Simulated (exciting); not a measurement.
# Electron–core-hole interaction in the Ti K spectrum of TiO2 (Anatase)

Wanted: the near-edge spectrum and the bound core excitons at the Ti K edge of TiO2 (Anatase).

Program: exciting sodium. Level of theory: X-ray absorption, core-level Bethe-Salpeter equation, exchange and statically screened direct term, Tamm-Dancoff, all-electron LAPW+lo PBEsol. Results are calculated unless marked as measured.

## 1. Starting point

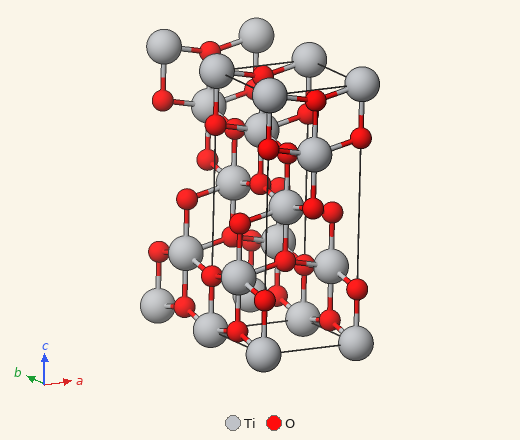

The cell as given, slightly off an axis (titanium light grey, oxygen red). 1×2×1 cells are drawn. This picture shows the conventional cell, with its axes. Some periodic images of atoms are drawn too.

Structure file:

```xyz
6
Lattice="-1.8921 1.8921 4.7573 1.8921 -1.8921 4.7573 1.8921 1.8921 -4.7573" Properties=species:S:1:pos:R:3 pbc="T T T"
Ti    0.0000    1.8921    2.3786
Ti    0.0000    0.0000    0.0000
O     0.0000    0.0000    7.5346
O     0.0000    1.8921    0.3987
O     0.0000    1.8921    4.3586
O     0.0000    0.0000    1.9800
```

Differences between curves are given as r.m.s. difference over r.m.s. height.

## 2. Ground state

The species files are the program's own, with muffin-tin radii set in the input.

File input.xml:

```
<input>
  <title>TiO2</title>
  <structure speciespath="." autormt="false" epslat="1.0e-5">
    <crystal>
      <basevect>-3.5755507997 3.5755507997 8.9899940910</basevect>
      <basevect>3.5755507997 -3.5755507997 8.9899940910</basevect>
      <basevect>3.5755507997 3.5755507997 -8.9899940910</basevect>
    </crystal>
    <species speciesfile="Ti.xml" rmt="2.055">
      <atom coord="0.7500000000 0.2500000000 0.5000000000"/>
      <atom coord="0.0000000000 0.0000000000 0.0000000000"/>
    </species>
    <species speciesfile="O.xml" rmt="1.490">
      <atom coord="0.7919000000 0.7919000000 0.0000000000"/>
      <atom coord="0.5419000000 0.0419000000 0.5000000000"/>
      <atom coord="0.9581000000 0.4581000000 0.5000000000"/>
      <atom coord="0.2081000000 0.2081000000 0.0000000000"/>
    </species>
  </structure>
  <groundstate do="fromscratch" xctype="GGA_PBE_SOL" ngridk="3 3 5" rgkmax="7" gmaxvr="14" nempty="8" swidth="0.001" maxscl="100" epsengy="1e-5"/>
</input>
```

Command:

```console
OMP_NUM_THREADS=1 mpirun -n 4 exciting
```

What it wrote:

```text
EXCITING SODIUM started
********************************************************************************
* Ground-state run starting from atomic densities                              *
********************************************************************************
+ Starting initialization                                                      +
 Lattice vectors (cartesian) :
     -3.5755507997      3.5755507997      8.9899940910
      3.5755507997     -3.5755507997      8.9899940910
      3.5755507997      3.5755507997     -8.9899940910
 Reciprocal lattice vectors (cartesian) :
     -0.0000000000      0.8786318052      0.3494543625
      0.8786318052     -0.0000000000      0.3494543625
      0.8786318052      0.8786318052      0.0000000000
 Unit cell volume                           :     459.7326020477
 Brillouin zone volume                      :       0.5395532367
 Species :    1 (Ti)
     parameters loaded from                 :    Ti.xml
     name                                   :    titanium
     nuclear charge                         :     -22.00000000
     electronic charge                      :      22.00000000
     atomic mass                            :   87256.20311000
     muffin-tin radius                      :       2.05500000
     # of radial points in muffin-tin       :     350
     atomic positions (lattice) :
       1 :   0.00000000  0.00000000  0.00000000
       2 :   0.25000000  0.75000000  0.50000000
 Species :    2 (O)
     parameters loaded from                 :    O.xml
     name                                   :    oxygen
     nuclear charge                         :      -8.00000000
     electronic charge                      :       8.00000000
     atomic mass                            :   29165.12203000
     muffin-tin radius                      :       1.49000000
     # of radial points in muffin-tin       :     250
     atomic positions (lattice) :
       1 :   0.04190000  0.54190000  0.50000000
       2 :   0.79190000  0.79190000  0.00000000
       3 :   0.20810000  0.20810000  0.00000000
       4 :   0.45810000  0.95810000  0.50000000
 Total number of atoms per unit cell        :       6
 Spin treatment                             :    spin-unpolarised
 Number of Bravais lattice symmetries       :      16
 Number of crystal symmetries               :      16
 k-point grid                               :       3    3    5
 Total number of k-points                   :      16
 k-point set is reduced with crystal symmetries
 R^MT_min * |G+k|_max (rgkmax)              :       7.00000000
 Species with R^MT_min                      :       2 (O)
 Maximum |G+k| for APW functions            :       4.69798658
 Maximum |G| for potential and density      :      14.00000000
 G-vector grid sizes                        :      48    48    48
 Total number of G-vectors                  :   21249
 Maximum angular momentum used for
     APW functions                          :       8
     computing H and O matrix elements      :       8
     potential and density                  :       8
     inner part of muffin-tin               :       2
 Total nuclear charge                       :     -76.00000000
 Total electronic charge                    :      76.00000000
 Total core charge                          :      28.00000000
 Total valence charge                       :      48.00000000
 Number of empty states                     :       8
 Total number of valence states             :      33
 Maximum Hamiltonian size                   :     857
 Maximum number of plane-waves              :     815
 Total number of local-orbitals             :      42
 Exchange-correlation type                  :      22
     PBEsol, Phys. Rev. Lett. 100, 136406 (2008)
     Generalised gradient approximation (GGA)
 Smearing scheme                            :    Gaussian
 Smearing width                             :       0.00100000
 Using multisecant Broyden potential mixing
+ Ending initialization                                                        +
********************************************************************************
* Groundstate module started                                                   *
********************************************************************************
 Output level for this task is set to normal
+ Self-consistent loop started                                                 +
 Density and potential initialised from atomic data
+ SCF iteration number :    1                                                  +
 Total energy                               :     -2001.63481324
 _______________________________________________________________
 Fermi energy                               :         0.15894518
 Kinetic energy                             :      2026.88282660
 Coulomb energy                             :     -3912.25269317
 Exchange energy                            :      -112.80061075
 Correlation energy                         :        -3.46433591
 DOS at Fermi energy (states/Ha/cell)       :         0.00000000
 Electron charges :
     core                                   :        28.00000000
     core leakage                           :         0.00000180
     valence                                :        48.00000000
     interstitial                           :         8.51847878
     charge in muffin-tin spheres :
                  atom     1    Ti          :        18.81030749
                  atom     2    Ti          :        18.81030749
                  atom     3     O          :         7.46522656
                  atom     4     O          :         7.46522656
                  atom     5     O          :         7.46522656
                  atom     6     O          :         7.46522656
     total charge in muffin-tins            :        67.48152122
     total charge                           :        76.00000000
 Estimated fundamental gap                  :         0.22767896
        valence-band maximum at   11      0.0000  0.0000  0.4000
     conduction-band minimum at    1      0.0000  0.0000  0.0000
[... further iterations ...]
| Convergence targets achieved. Performing final SCF iteration                 +
 Total energy                               :     -2006.19526949
 _______________________________________________________________
 Fermi energy                               :         0.18639380
 Kinetic energy                             :      2021.28672177
 Coulomb energy                             :     -3911.89699786
 Exchange energy                            :      -112.09959958
 Correlation energy                         :        -3.48539382
 DOS at Fermi energy (states/Ha/cell)       :         0.00000000
 Electron charges :
     core                                   :        28.00000000
     core leakage                           :         0.00000184
     valence                                :        48.00000000
     interstitial                           :         9.41679650
     charge in muffin-tin spheres :
                  atom     1    Ti          :        19.59933828
                  atom     2    Ti          :        19.59933828
                  atom     3     O          :         6.84613173
                  atom     4     O          :         6.84613173
                  atom     5     O          :         6.84613173
                  atom     6     O          :         6.84613173
     total charge in muffin-tins            :        66.58320350
     total charge                           :        76.00000000
 Estimated fundamental gap                  :         0.07657863
        valence-band maximum at   11      0.0000  0.0000  0.4000
     conduction-band minimum at    1      0.0000  0.0000  0.0000
+ Self-consistent loop stopped                                                 +
 STATE.OUT is written
********************************************************************************
* Groundstate module stopped                                                   *
********************************************************************************
 Total time spent (seconds)                 :        90.22
| EXCITING SODIUM stopped                                                      =
```

The job ended after 92 s (4 MPI ranks of Arm Neoverse V1, shared host).

The mesh shows a gap of 2.08 eV. Core levels (Dirac, from the valence top):

```tsv
atom	level	energy (eV)
Ti	1s1/2	-4855.7
Ti	2s1/2	-530.4
Ti	2p1/2	-441.8
Ti	2p3/2	-436.1
O	1s1/2	-502.3
```

## 3. A richer basis for the empty states

Each species file gets more local orbitals, built from u and its energy derivative at 0.15 Ha and u at 0.9 Ha.

input.xml is that of step 2.

File SPECIES.xml, added lines:

```
<lo l="L">  <!-- L = 0, 1, 2 -->
  <wf matchingOrder="0" trialEnergy="0.1500" searchE="false"/>
  <wf matchingOrder="1" trialEnergy="0.1500" searchE="false"/>
  <wf matchingOrder="0" trialEnergy="0.9000" searchE="false"/>
</lo>
```

Command:

```console
OMP_NUM_THREADS=1 mpirun -n 4 exciting
```

What it wrote:

```text
EXCITING SODIUM started
********************************************************************************
* Ground-state run starting from atomic densities                              *
********************************************************************************
+ Starting initialization                                                      +
[... lattice and species ...]
 Spin treatment                             :    spin-unpolarised
 Number of Bravais lattice symmetries       :      16
[...]
valence-band maximum at   11      0.0000  0.0000  0.4000
     conduction-band minimum at    1      0.0000  0.0000  0.0000
+ Self-consistent loop stopped                                                 +
 STATE.OUT is written
********************************************************************************
* Groundstate module stopped                                                   *
********************************************************************************
 Total time spent (seconds)                 :        99.08
| EXCITING SODIUM stopped                                                      =
[key lines of the parts left out:]
Total energy                               :     -2006.19821346
Fermi energy                               :         0.18714143
```

Wall time 1.7 min (4 MPI ranks).

Against the first ground state the total energy moves by -13 meV an atom and the gap by 0.00 eV.

[end of part 1 of 3]

[Banner, clock and machine lines of the logs are left out without a mark of their own.]

[Logs are printed without paths, hosts, clocks, repeated set-up lines and the standing remarks that a program may print on its own settings, such as how far it seeks lower states.]

[Hosts, paths, dates, database ids (printed as entryN), source tags and the programs' standing remarks are cut or masked in the printed files.]
